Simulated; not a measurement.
# Infrared lines of AlP

AlP in the cubic space group F4̄3m, with a = 5.508 Å. Zone-centre modes computed with PBE by linear response (a plane-wave cutoff of 420 eV and 8 × 8 × 8 k-points), at the computed lattice constants. Each line is drawn with a width of 10 cm⁻¹, chosen for the plot; the lines are those of transverse modes, and the longitudinal ones of polar modes lie higher.

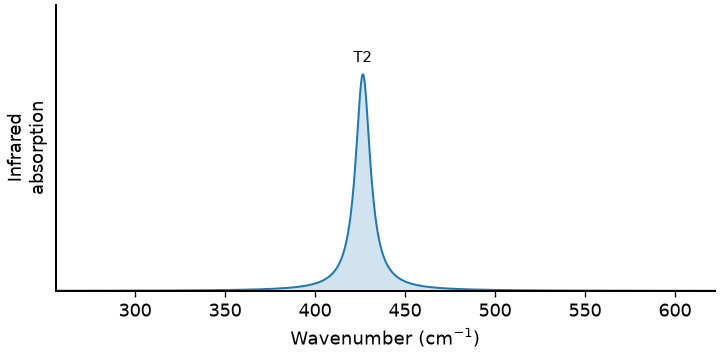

With two atoms in the primitive cell there are 3 optical modes. The two transverse ones lie at 426.6 cm⁻¹; the longitudinal one is lifted by its electric field. The vibrations raise the dielectric constant from 8.12 (electrons alone) to 10.38. By the Lyddane–Sachs–Teller relation the longitudinal partner of the single infrared mode then lies at 482 cm⁻¹.

Run time: 5.9 s on 4 threads of Arm Neoverse V2, shared host (DFPT phonons, PBE, AlP, 2 atoms, k-mesh 8×8×8, cutoff 420 eV).
